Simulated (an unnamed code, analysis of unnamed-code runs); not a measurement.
# SiO2 (P3_121): V_O, q = 0, part 2 of 2

How does the lattice of SiO2 (P3_121) respond to V_O at charge 0, and which states lie at the filling edge? The model is a cell of 72 host atoms with 1 O taken out.

unnamed code; plane-wave PAW DFT, PBE; relaxation and single points of a defect supercell.

So far. Step 2 (Relaxing the atoms, PBE): Among the atoms that came to bonding distance: Si10–Si29 2.46 Å (from 3.12).

### Step 3. Levels and charges at this geometry

Level of this step: plane-wave PAW DFT, PBE; single point of a neutral defect supercell on the structure relaxed with PBE; PAW set soft_1 (unnamed code).

This run also reports how far each state near the gap is spread.

The input, q0.point/input.yaml:

```yaml
crystal:
  checkpoint: "../q0.relax_smeared.run"
  host: checkpoint
basis:
  ecutwfc: 420
  xc_grid: 2
hamiltonian:
  xc: pbe
  pseudopotentials: { kind: paw, paw: { folder: soft_1 } }
kpoints:
  mp_grid: { grid: [1, 1, 1] }
scf:
  occupations: { method: fermi_dirac, width: 0.01 }
  max_iter: 60
output:
  forces: true
  eigenvalues: true
  charged_corrections:
    epsilon: [2.49, 2.49, 2.52]
    static_epsilon: [4.64, 4.64, 4.86]
    defect_position: [0.292776, 0.420713, 0.563902]
  eigenstates: { localisation: true }
  populations: true
  band_densities: [{ bands: [v1, v1] }, { bands: [c1, c1] }]
  write_density: true
  write_potential: true
  volumetric_format: npy
checkpoint:
  read: "../q0.relax_smeared.run"
  write: "../q0.point.run"
  compress: false
  write_wavefunctions: false
  write_every: 100000
```

The run is started by

```
dft run input.yaml --threads 4 --pin off --max-ram 11304MiB --backend cpu --events-out ev --progress --plain --runs-dir out
```

Numbers of over 12 decimals in the logs are rounded to 6 here.

Log:

```text
[...]
crystal.checkpoint: the structure is that of <dir>, a `relax` run, at its step 9: its result, under pbe at a charge of 0 e; 71 atoms read, 0 with a starting moment; crystal.structure_sha256 for this input is
[...]
Crystal: 71 atoms, lattice volume = 962.188 Å³
Basis set: ecut = 420 eV, 18793 PW (Γ), exchange–correlation on 144×144×150 points (8 copies of the dense FFT grid, shifted against one another)
Bands: 260, of which v1, the nominal top of the filled ones, is band 189 counted from 1 (188 counted from 0)
Symmetry: 1 space group operations
[...]
k-points: 1
[...]
Stability of the state it starts from, as read at its close in the unpolarized treatment: not read negative (Ritz values of 1 − χ₀K, real part plus size of imaginary part, from 1.0 to 1.3, by its mixing steps under no symmetry)
[...]
SCF iter   1: F=—  HF=-42007.925198 eV  |F-HF|=—  |Δ(HF+E_count)|=         —  Δρ=2.48e-6  dr2=4.85e-8  ethr=4.06e-11  ⟨swp⟩=5.0  Hψ=622  notcnv=0
[...]
SCF iter   2: F=-42007.925198 eV  HF=-42007.925198 eV  |F-HF|=6.16e-9  |Δ(HF+E_count)|=  1.09e-10  Δρ=8.21e-7  dr2=7.13e-9  ethr=1.28e-11  ⟨swp⟩=9.0  Hψ=1614  notcnv=0
SCF 1 converged in 2 iterations: F = -42007.925198 eV  dr2 = 7.13e-9
[...]
SCF converged after 2 iterations
Free energy (F): -42007.925198 eV
[...]
Internal energy: -42007.925198 eV  (E = F + TS)
E sigma→0 (E₀):  -42007.925198 eV
Fermi energy:    4.978018 eV
[...]
--- Forces (eV/Å), atoms counted from 1 ---
  atom   1  Si     0.00076995     0.00100103     0.00046095
  atom   2  Si    -0.00124208    -0.00309408    -0.00473642
  [... 1 atom left out ...]
  atom   4  O     -0.00161438     0.00126679    -0.00004426
  [... 4 atoms left out ...]
  atom   9  O      0.00796855     0.00055575    -0.00710968
  atom  10  Si     0.00438852     0.00099486    -0.00312681
  [... 3 atoms left out ...]
  atom  14  O     -0.00309511    -0.00597951     0.00721710
  atom  15  O      0.00406356    -0.00894128     0.00720251
  [... 9 atoms left out ...]
  atom  25  O     -0.00144387    -0.00117088    -0.00139429
  [... 1 atom left out ...]
  atom  27  Si     0.00063023    -0.00217658     0.00295789
  [... 1 atom left out ...]
  atom  29  Si    -0.00716980     0.00550650     0.00236374
  [... 3 atoms left out ...]
  atom  33  O     -0.00058919     0.00491696    -0.00342980
  atom  34  O      0.00127069     0.00174920     0.00098745
  [... 37 atoms left out ...]
  max |Σ_I F_I| component: 1.50e-5 eV/Å
--- Band table (eV) ---
[...]
--- Löwdin populations: 71 sites ---
  site symbol       q [e]
     0     Si      2.2714
     1     Si      2.2744
  [... 1 atom left out ...]
     3      O      6.7493
  [... 4 atoms left out ...]
     8      O      6.7474
     9     Si      2.6709
  [... 3 atoms left out ...]
    13      O      6.7510
    14      O      6.7512
  [... 9 atoms left out ...]
    24      O      6.7569
  [... 1 atom left out ...]
    26     Si      2.2755
  [... 1 atom left out ...]
    28     Si      2.6597
  [... 3 atoms left out ...]
    32      O      6.7506
    33      O      6.7463
  [... 37 atoms left out ...]
  spilling = 0.013647 (of n_electrons = 378.000000)
--- Band densities, each state counted as filled ---
  window                                       electrons  max residual (eV)  cut levels
  bands: [v1, v1]                               2.000000             1.3e-9           0
  bands: [c1, c1]                               2.000000             3.7e-5           0
```

Run time: 5.8 s. Hardware: 4 threads of Arm Neoverse V1, shared host; peak memory 0.99 GiB; 21 s of CPU time.

States next to the filling edge at the first k-point, on the run's own zero (eigenstates.tsv). The participation number counts the atoms that a state is spread over, of 71; bands count from 0.

| spin | band | energy (eV) | occupation | participation | largest share on | share |
| --- | --- | --- | --- | --- | --- | --- |
| both | 183 | 1.755 | 2.00 | 29.4 | O61 | 0.08 |
| both | 184 | 1.836 | 2.00 | 30.9 | O26 | 0.07 |
| both | 185 | 1.875 | 2.00 | 32.1 | O32 | 0.08 |
| both | 186 | 1.909 | 2.00 | 26.9 | O22 | 0.07 |
| both | 187 | 1.960 | 2.00 | 24.5 | O9 | 0.11 |
| both | 188 | 2.260 | 2.00 | 8.8 | Si10 | 0.19 |
| both | 189 | 7.696 | 0.00 | 67.2 | O22 | 0.02 |
| both | 190 | 8.603 | 0.00 | 9.9 | Si29 | 0.21 |
| both | 191 | 8.673 | 0.00 | 8.3 | Si29 | 0.24 |
| both | 192 | 9.003 | 0.00 | 10.5 | Si10 | 0.20 |
| both | 193 | 9.484 | 0.00 | 51.8 | O69 | 0.04 |

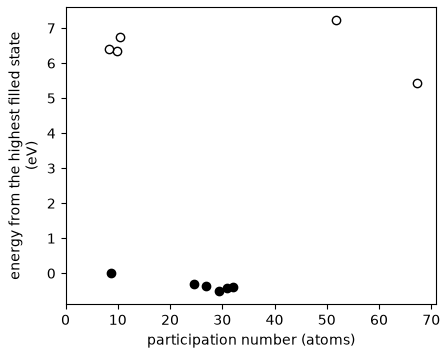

States next to the filling edge at the first k-point: energy against spread. Filled marks are occupied, open marks empty.

Under PBE at the zone centre alone, the highest filled state is spread over 9 of 71 atoms, and the lowest empty one, 5.44 eV above it, is spread over 67 of 71 atoms.

Löwdin populations of the atoms near the centre, and their excess over far atoms of the same element, which can also hold differences between inequivalent host sites (the log counts sites from 0):

| atom | distance from the centre (Å) | electrons | excess |
| --- | --- | --- | --- |
| Si29 | 1.25 | 2.660 | 0.390 |
| Si10 | 1.39 | 2.671 | 0.401 |
| O33 | 2.19 | 6.751 | -0.006 |
| O9 | 2.37 | 6.747 | -0.009 |
| O34 | 2.43 | 6.746 | -0.010 |
| O4 | 2.46 | 6.749 | -0.007 |
| O14 | 2.56 | 6.751 | -0.005 |
| O15 | 2.69 | 6.751 | -0.005 |

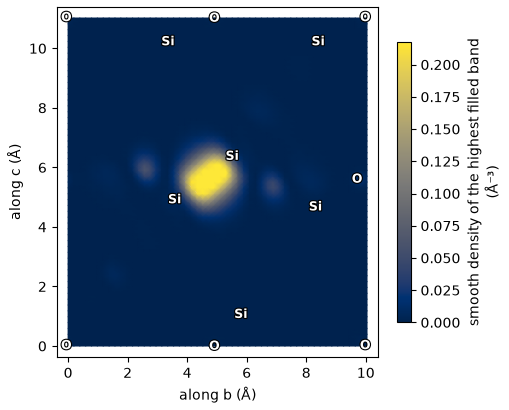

Smooth density of the highest filled band in the bc plane at fractional x = 0.293, through the centre, with atoms of Si and O within 0.45 Å of it.

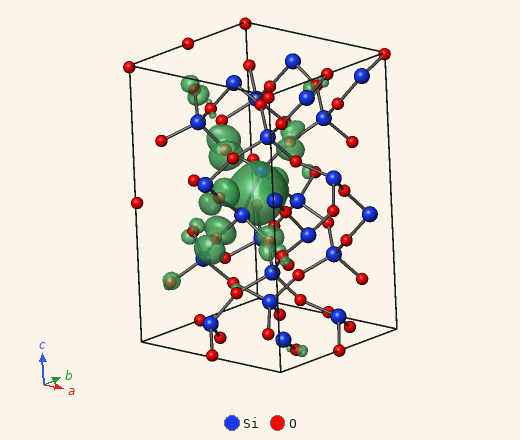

Surface of smooth density of the highest filled band = 0.023 Å⁻³, which holds about 70 % of the integral of its size. Bonds to atoms that aren't drawn are left out.

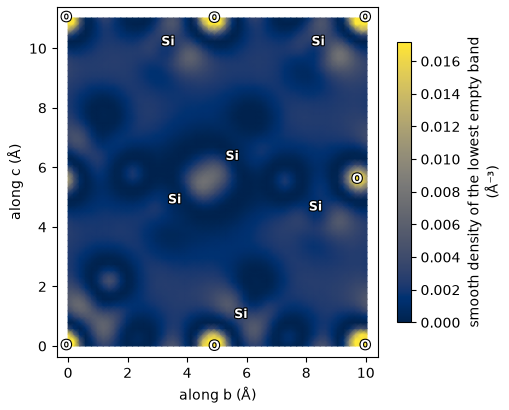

Smooth density of the lowest empty band in the bc plane at fractional x = 0.293, through the centre, with atoms of Si and O within 0.45 Å of it.

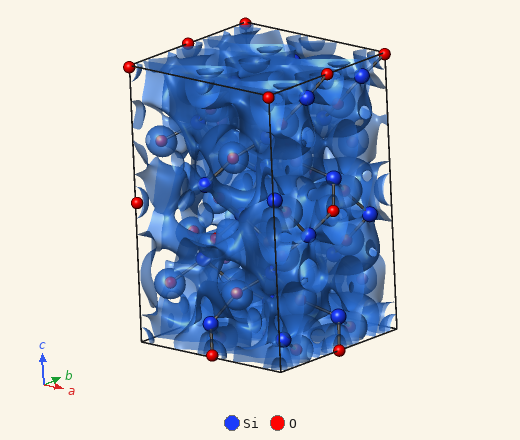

Surface of smooth density of the lowest empty band = 0.002 Å⁻³, which holds about 70 % of the integral of its size. Bonds to atoms that aren't drawn are left out.

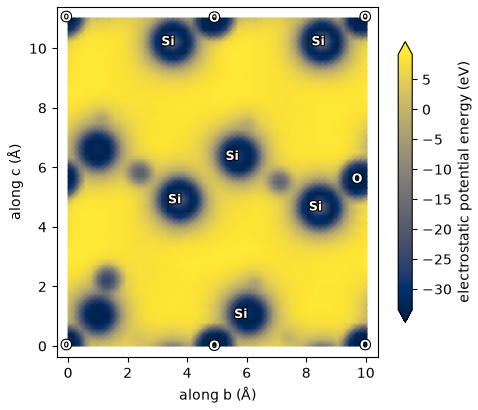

Electrostatic potential energy in the bc plane at fractional x = 0.293, through the centre, with atoms of Si and O within 0.45 Å of it. With pseudopotentials it is smooth inside the atoms' cores, unlike the true potential.

From the caveats of place-levels on the PBE run of this state at the zone centre alone, each cut to its opening words:

- charge 0: its only k-point is the zone centre, where a defect's energies can be off by tenths of an eV or more
- charge 0: its displacements don't fall off away from the defect: farther atoms stand 0.07 Å off the host's places

### Step 4. What came out

```
charge                                                                 : 0
total moment                                                           : none, the run has no spin polarisation
energy gained in the first finished relaxation of this state as set up : 3.23 eV, from the randomly displaced start
largest displacement from the ideal sites                              : 0.54 Å
atoms nearest to the centre                                            : Si 1.25, Si 1.39, O 2.19, O 2.37, O 2.43, O 2.46 Å
highest filled state at the first k-point                              : spread over 9 of 71 atoms
lowest empty state at the first k-point                                : 5.44 eV above it, spread over 67 of 71 atoms
```

In words: At charge 0 the cell relaxes by 3.23 eV from its start (a figure that depends in part on that start) in its first finished relaxation; after the last one (PBE) atoms stand up to 0.54 Å from the ideal sites; at the first k-point the highest filled state is spread over 9 of 71 atoms and the lowest empty one lies 5.44 eV above it. place-levels (PBE) holds charge 0 at 0 μB, and puts (+1/0) at 0.41 eV (no change of the lowest state) above the valence top, with a gap of 5.68 eV. The energy fell by 3.231 eV from the randomly displaced start; against the sites as typed, O33 ends farthest off, by 0.54 Å, once the mean shift is taken out. Limits: sampling at the zone centre alone can move energies of charged and open-shell states by tenths of an eV or more in cells of this size; PBE makes the gap too small and tends to spread out bound carriers.

[Logs are printed without paths, hosts, clocks, repeated set-up lines and the standing remarks that a program may print on its own settings, such as how far it seeks lower states.]

[Hosts, paths, dates, database ids (printed as entryN), source tags and the programs' standing remarks are cut or masked in the printed files.]

[A defect's name tells the site on which it was built; relaxed atoms can leave that site.]

[For some hosts the program warned that the k-mesh of the response run may be too coarse for force constants and the static dielectric constant; such warnings are not shown here.]
